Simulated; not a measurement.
## Single-point calculation of MnRh

MnRh (2 atoms in the cell), computed with DFT PBE, scalar-relativistic, plane waves, PAW, spin-polarised.

The structure derives from an entry of the Crystallography Open Database. Figures and captions count atoms from 1; the log counts them from 0 in places.

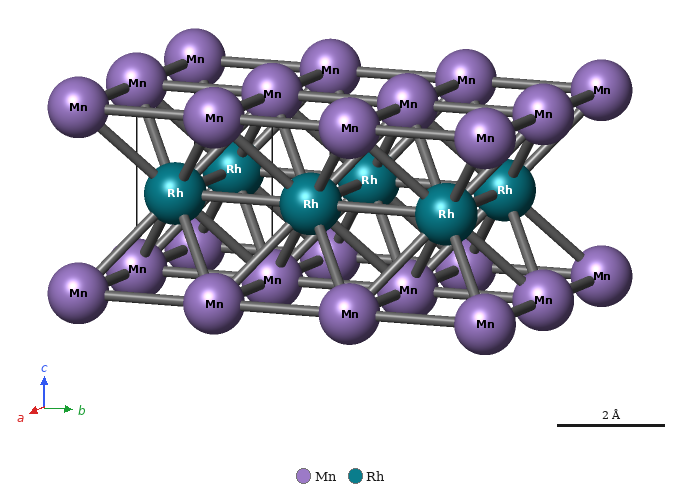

Fig. 1: The structure as given in the input (ball-and-stick view of the cell of the calculation, repeated 2 × 3 × 1, seen slightly off an axis).

## Summary

```tsv
quantity	value
outcome	converged
space group (tolerance 0.01 Å)	P4/mmm (123)
electrons treated	32
free energy	−10301.8596 eV
Fermi energy	18.972 eV
gap on the k-point mesh	none (metallic)
net moment of the cell	3.38 μB
integrated absolute moment	3.53 μB
pressure	0.31 GPa
largest force (length of the vector)	under 0.001 eV/Å
hardware	8 threads of Intel Xeon (Sapphire Rapids), 64 GiB of memory available, shared host
wall time	2.5 s (CPU time 14 s)
peak memory	0.55 GiB
```

## Input file
```yaml
crystal:
  lattice:
    - [2.7789289088, 0.0, 0.0]
    - [0.0, 2.7789289088, 0.0]
    - [0.0, 0.0, 3.5599990504]
  atoms:
    - { symbol: Mn, position: [0.0, 0.0, 0.0], spin: 3.5 }
    - { symbol: Rh, position: [0.5, 0.5, 0.5] }
basis:
  ecutwfc: 420
  ecutrho_ratio: 4
kpoints:
  mp_grid: { grid: [12, 12, 10] }
hamiltonian:
  xc: pbe
scf:
  occupations: { method: gaussian, width: 0.05 }
output:
  forces: true
  stress: true
  eigenvalues: true
  populations: true
magnetization:
  spin_polarized: true
```

Command:
```bash
dft run input.yaml --threads 8 --pin off --max-ram 15360MiB --backend cpu --events-out ev --progress --plain --runs-dir out
```

## Output
```
Engine: dft, x86_64-unknown-linux-gnu
Pseudopotentials: kind: paw
Pseudopotential: Mn, paw, valence charge 15, recommended cutoff 420 eV (normal), Mn.paw
Pseudopotential: Rh, paw, valence charge 17, recommended cutoff 420 eV (normal), Rh.paw
Functional definition: PBE
  parameter kappa = 0.804
  parameter beta = 0.06672455060314922
  exchange = pbe_x(kappa = kappa, mu = beta*pi^2/3)
  correlation = pbe_c(beta = beta)
Crystal: 2 atoms, lattice volume = 27.492 Å³
Basis set: ecut = 420 eV, 543 PW (Γ), exchange–correlation on 40×40×48 points (8 copies of the dense FFT grid, shifted against one another)
Bands: 22, of which v1, the nominal top of the filled ones, is band 16 counted from 1 (15 counted from 0)
Symmetry: 16 space group operations
Space group: P4/mmm (ITA 123), of the structure as read, at distance tolerance 3.0e-5 Å
Magnetic group: BNS 123.339 (UNI 999), of the structure as read, at distance tolerance 3.0e-5 Å
k-points: 168 of 1440
Non-local potential: Mn, projectors of the file, l = 0: 3, l = 1: 2, l = 2: 3, l = 3: 1
Non-local potential: Rh, projectors of the file, l = 0: 3, l = 1: 2, l = 2: 2, l = 3: 1
PAW form: soft (Blöchl's): semilocal exchange-correlation on the pseudo side does not see the compensation charge
PAW one-centre angular grid: Mn, 590 points (default); XC on 64 Gauss nodes
PAW one-centre angular grid: Rh, 590 points (default); XC on 64 Gauss nodes
Initial density: superposition of atomic densities (chi_scale 0.1, normalization cell)
Starting moments: Σ|m| = 3.5 μB on 1 of 2 sites
Initial wavefunctions: pseudopotential atomic-orbital guess
Functional: x = pbe(κ = 0.804, μ = 0.2195149727645171), c = pbe(β = 0.06672455060314922)
SCF iter   1: F=—  HF=-10302.397664 eV  |F-HF|=—  |Δ(HF+E_count)|=         —  Δρ=7.40e-2 (↑7.40e-2 ↓6.30e-2)  dr2=4.22e0  dr2_m=3.33e-1  M=2.731 μB ∫|m|=2.973 μB  β_m=0.30  ethr=3.10e-3  ⟨swp⟩=4.6  Hψ=27824  notcnv=0
Mixer restart at iter 1: flushing history
preconditioner: auto → none  [metal: Δε(μ)=0.005 eV  Ē_g=7.537 eV  σ=0.050 eV  W_gap=0.06  n_scr=6 (ndim 8)  ℏωp=28.3 eV  f_vac=0.000  D(μ)=3.40/eV (n_scr^D=40)  sad-step TF]
SCF iter   2: F=—  HF=-10301.776819 eV  |F-HF|=—  |Δ(HF+E_count)|=   6.21e-1  Δρ=3.33e-2 (↑2.95e-2 ↓3.33e-2)  dr2=1.11e0  dr2_m=2.94e-2  M=3.067 μB ∫|m|=3.281 μB  β_m=0.40  ethr=3.10e-3  ⟨swp⟩=2.4  Hψ=13304  notcnv=0  defer=424
SCF iter   3: F=—  HF=-10301.857736 eV  |F-HF|=—  |Δ(HF+E_count)|=   8.09e-2  Δρ=2.68e-2 (↑2.30e-2 ↓2.68e-2)  dr2=3.02e-1  dr2_m=9.84e-2  M=3.481 μB ∫|m|=3.596 μB  β_m=0.42  ethr=3.10e-3  ⟨swp⟩=2.1  Hψ=11553  notcnv=0  defer=424
SCF iter   4: F=—  HF=-10301.803365 eV  |F-HF|=—  |Δ(HF+E_count)|=   5.44e-2  Δρ=2.87e-2 (↑2.87e-2 ↓8.21e-3)  dr2=2.51e-1  dr2_m=5.03e-2  M=3.359 μB ∫|m|=3.530 μB  β_m=0.34  ethr=9.45e-4  ⟨swp⟩=2.4  Hψ=12657  notcnv=0  defer=385
SCF iter   5: F=—  HF=-10301.823901 eV  |F-HF|=—  |Δ(HF+E_count)|=   2.05e-2  Δρ=1.30e-2 (↑1.30e-2 ↓6.41e-3)  dr2=8.06e-2  dr2_m=9.45e-3  M=3.353 μB ∫|m|=3.518 μB  β_m=0.56  ethr=7.84e-4  ⟨swp⟩=2.0  Hψ=9062  notcnv=0  defer=385
SCF iter   6: F=—  HF=-10301.854833 eV  |F-HF|=—  |Δ(HF+E_count)|=   3.09e-2  Δρ=3.40e-3 (↑3.28e-3 ↓3.40e-3)  dr2=1.28e-2  dr2_m=4.02e-4  M=3.374 μB ∫|m|=3.532 μB  β_m=0.71  ethr=2.52e-4  ⟨swp⟩=2.3  Hψ=10199  notcnv=0  defer=387
SCF iter   7: F=—  HF=-10301.859615 eV  |F-HF|=—  |Δ(HF+E_count)|=   4.78e-3  Δρ=1.33e-3 (↑1.33e-3 ↓5.70e-4)  dr2=2.80e-4  dr2_m=2.15e-4  M=3.385 μB ∫|m|=3.537 μB  β_m=0.85  ethr=3.99e-5  ⟨swp⟩=2.2  Hψ=11798  notcnv=0  defer=382
SCF iter   8: F=—  HF=-10301.859615 eV  |F-HF|=—  |Δ(HF+E_count)|=   3.33e-7  Δρ=9.25e-4 (↑9.25e-4 ↓2.48e-4)  dr2=3.14e-4  dr2_m=5.80e-5  M=3.384 μB ∫|m|=3.535 μB  β_m=0.93  ethr=8.77e-7  ⟨swp⟩=1.0  Hψ=7769  notcnv=0  defer=381
SCF iter   9: F=—  HF=-10301.859586 eV  |F-HF|=—  |Δ(HF+E_count)|=   2.95e-5  Δρ=1.54e-4 (↑1.54e-4 ↓1.21e-4)  dr2=8.52e-6  dr2_m=2.46e-6  M=3.383 μB ∫|m|=3.534 μB  β_m=0.82  ethr=8.77e-7  ⟨swp⟩=1.5  Hψ=8172  notcnv=0  defer=381
SCF iter  10: F=—  HF=-10301.859579 eV  |F-HF|=—  |Δ(HF+E_count)|=   6.57e-6  Δρ=5.41e-5 (↑5.35e-5 ↓5.41e-5)  dr2=3.23e-6  dr2_m=1.50e-7  M=3.382 μB ∫|m|=3.533 μB  β_m=0.87  ethr=2.66e-8  ⟨swp⟩=2.3  Hψ=10707  notcnv=0  defer=381
SCF iter  11: F=—  HF=-10301.859579 eV  |F-HF|=—  |Δ(HF+E_count)|=   4.05e-7  Δρ=2.30e-5 (↑2.30e-5 ↓9.11e-6)  dr2=7.10e-8  dr2_m=5.32e-8  M=3.382 μB ∫|m|=3.533 μB  β_m=0.88  ethr=1.01e-8  ⟨swp⟩=1.7  Hψ=8449  notcnv=0  defer=381
SCF iter  12: F=—  HF=-10301.859579 eV  |F-HF|=—  |Δ(HF+E_count)|=   9.98e-9  Δρ=2.09e-6 (↑2.09e-6 ↓1.57e-6)  dr2=1.00e-9  dr2_m=4.41e-10  M=3.382 μB ∫|m|=3.533 μB  β_m=0.89  ethr=2.22e-10  ⟨swp⟩=2.0  Hψ=11782  notcnv=0  defer=381
SCF iter  13: F=-10301.859579 eV  HF=-10301.859579 eV  |F-HF|=5.89e-10  |Δ(HF+E_count)|=  2.56e-10  Δρ=1.00e-6 (↑1.00e-6 ↓8.05e-7)  dr2=7.06e-10  dr2_m=1.14e-10  M=3.382 μB ∫|m|=3.533 μB  ethr=3.13e-12  ⟨swp⟩=4.3  Hψ=25219  notcnv=0
SCF 1 converged in 13 iterations: F = -10301.859579 eV  dr2 = 7.06e-10
  greatest PAW one-centre occupation: 1.001 electrons in one spin orbital (limit 2), on the Mn atom at site 0 (counted from 0), in its partial waves of l = 1
```

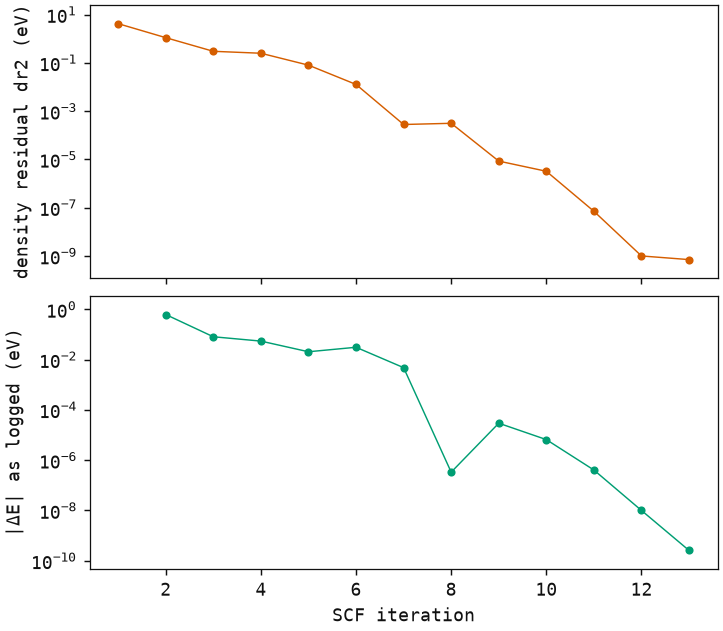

Fig. 2: Convergence of the self-consistent field: density residual dr2 and size of the energy change against the SCF iteration. The residual falls almost steadily, with no more than small rises.

```
SCF converged after 13 iterations
Magnetization: 3.3820 μB (17.6910 up, 14.3090 down)
Absolute magnetization: 3.5293 μB (∫|ρ↑−ρ↓|, with the PAW one-centre terms)
Spin contamination: 0.1786 ħ² per cell (⟨S²⟩ above its minimum at these occupations)
Per-site moments (μB) at R_I (Å): [(3.2283057845330743, 1.0936791077758272), (0.08096997388570923, 1.0936791077758272)]
Free energy (F): -10301.859579 eV
Harris-Foulkes:  -10301.859579 eV  (|F-HF|=5.89e-10)
Internal energy: -10301.856407 eV  (E = F + TS)
E sigma→0 (E₀):  -10301.857993 eV
Entropy (-TS):   -0.003172 eV (-1.586 meV/atom)
Fermi energy:    18.972082 eV
--- Per-component energies (eV) ---
  E_band       = -316.826921
  E_kinetic    = 875.255075
  E_local      = -3402.649356  (includes V_loc(G=0)·N_el)
  E_nonlocal   = 599.438536
  E_hartree    = 1302.958923
  E_xc         = -335.036345
  E_vxc        = -423.325061  (∫ρ·V_xc dr)
  E_paw        = -4888.345040  (= ΣΔE_a)
  E_vpaw       = -571.464256  (= ΣTr[D̂ρ^β])
  E_aug_tail   = 0.000853  (compensation charges beyond the density's cutoff)
  E_ewald      = -4453.479055
  E_smearing   = -0.003172  (= −TS)
  E_closure    = -0.000000  (closes the sum)
  Σ components = -10301.859579   (vs F -10301.859579, Δ=0.00e0)
--- Forces (eV/Å), atoms counted from 1 ---
  atom   1  Mn    -0.00000000     0.00000000     0.00000000
  atom   2  Rh    -0.00000000    -0.00000000     0.00000000
  max |Σ_I F_I| component: 7.69e-30 eV/Å
--- Stress (GPa, compression-positive) ---
        2.773045       0.000000       0.000000
        0.000000       2.773045       0.000000
        0.000000       0.000000      -4.622490
  P = ⅓ Tr σ = 0.3079 GPa (3.079 kbar)
--- Band table (eV; the first three rows and the last of 336) ---
  k-point 0 ↑: bands = ["-61.9226", "-59.5084", "-30.6543", "-30.5998", "-30.5998", "-27.3912", "-27.2473", "-27.2473", "10.9687", "13.4636", "13.8108", "16.2431", "16.2431", "16.7921", "17.3909", "18.0607", "19.1814", "19.4567", "19.4567", "23.0107", "30.5313", "30.5313"]
  k-point 1 ↑: bands = ["-61.9224", "-59.5085", "-30.6535", "-30.5994", "-30.5994", "-27.3947", "-27.2477", "-27.2477", "11.1116", "13.5272", "13.8691", "16.2914", "16.2914", "16.7076", "17.4204", "18.0052", "19.1452", "19.3211", "19.3211", "22.3955", "30.8188", "30.8188"]
  k-point 2 ↑: bands = ["-61.9220", "-59.5088", "-30.6515", "-30.5985", "-30.5985", "-27.4039", "-27.2488", "-27.2488", "11.5278", "13.6964", "14.0398", "16.4363", "16.4363", "16.4691", "17.5042", "17.8473", "18.9597", "18.9597", "19.0439", "21.0301", "31.6298", "31.6298"]
  k-point 167 ↓: bands = ["-59.3638", "-58.3474", "-27.4258", "-27.4258", "-27.2427", "-27.2155", "-27.2155", "-27.1878", "14.4221", "15.2627", "15.2627", "17.4520", "18.1706", "18.1706", "18.4072", "19.9039", "20.9724", "21.8981", "27.8457", "27.8457", "28.3062", "28.3062"]
--- Löwdin populations: 2 sites ---
  site symbol       q [e]    m [muB]
     0     Mn     14.5094     3.3668
     1     Rh     17.1947     0.0436
  spilling = 0.009248 (of n_electrons = 32.000000)
```

## File populations.tsv
```
# site	symbol	l	j	q_up	q_dn
# orbitals = lowdin
# n_electrons = 32.000000
# spilling = 0.009248
0	Mn	0_3S	-	0.999143	0.999293
0	Mn	0_4S	-	0.412233	0.424250
0	Mn	1_3P	-	2.998598	2.998248
0	Mn	2_3D	-	4.528099	1.149515
1	Rh	0_4S	-	0.994901	0.994649
1	Rh	0_5S	-	0.420935	0.468789
1	Rh	1_4P	-	2.997327	2.996041
1	Rh	2_4D	-	4.205989	4.116063
```

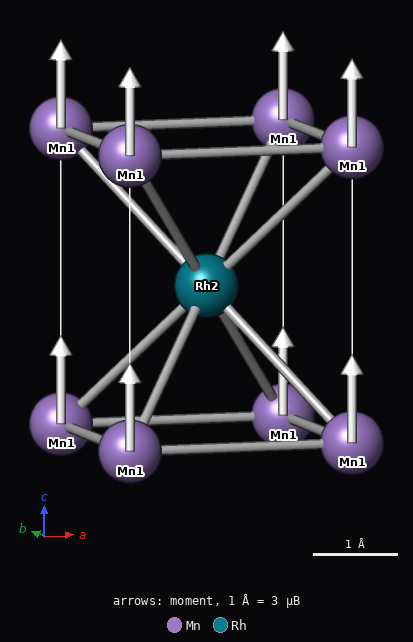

Fig. 3: Magnetic moments of the sites as white arrows (ball-and-stick view of the cell of the calculation, seen slightly off an axis; atoms are numbered from 1 in the order of the input); small moments hardly show. The run is collinear, so the axis drawn is arbitrary. Site moments: Mn1 (3.23 μB); Rh2 (0.08 μB). They are counted near the atoms and needn't add up to the moment of the cell.

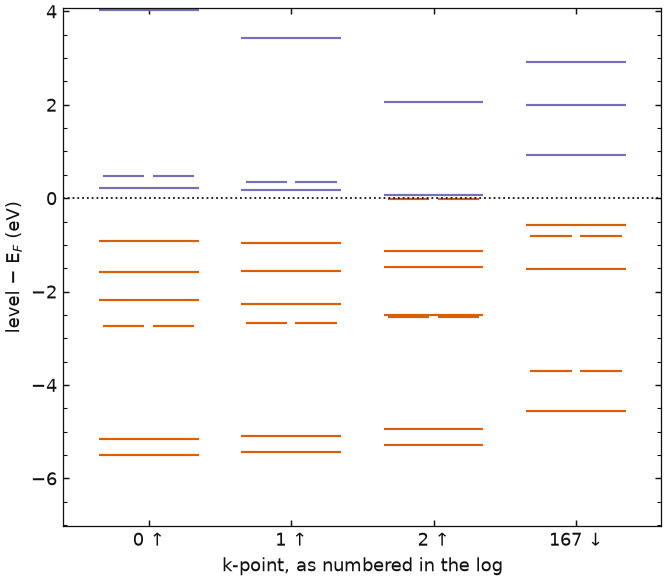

Fig. 4: Kohn–Sham levels near the Fermi level (dotted) at the few k-points that the log prints; levels within 0.02 eV of each other stand side by side. The system is metallic on the full mesh.
